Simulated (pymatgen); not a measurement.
# Cs₂NaAlF₆ seen with X-rays and with neutrons

Cs₂NaAlF₆ in the trigonal space group R3̄m, a = 6.181 Å and c = 29.845 Å. The two patterns below are simulations from the same structure, for Mo Kα radiation (0.7107 Å) and neutrons of 1.225 Å (without magnetic scattering). The axis d doesn’t depend on the wavelength, so lines of the same planes stand at the same place.

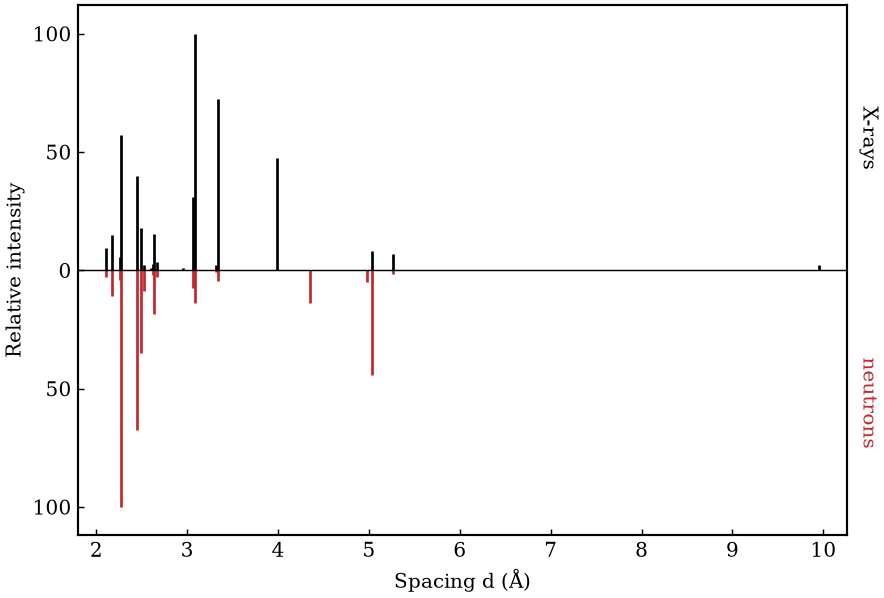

In the range that both cover, (110) (d = 3.091 Å) is the strongest line with X-rays and (027) (d = 2.267 Å) with neutrons. (027) goes from 57 % with X-rays to 100 % with neutrons. (110) goes from 100 % with X-rays to 14 % with neutrons. X-rays scatter from electrons, so Cs with 55 of them outweighs F with 9, and the atoms' scattering falls off towards small d. Neutrons scatter from nuclei, without such a fall-off, and with scattering lengths that have nothing to do with the number of electrons: 5.4 fm for Cs, 3.4 fm for Al, 3.6 fm for Na and 5.7 fm for F. The X-ray pattern was computed with B factors of 0.4 to 0.7 Å², the neutron pattern with the atoms at rest. Both patterns are scaled to their strongest line in the range shown; lines under about 0.5 % are missing.

Run times and hardware (pymatgen, Cs2NaAlF6), all on 1 thread of Arm Neoverse N1, shared host:

| run | wall time |
| --- | --- |
| X-ray powder pattern | 2.6 s |
| neutron powder pattern | 2.6 s |
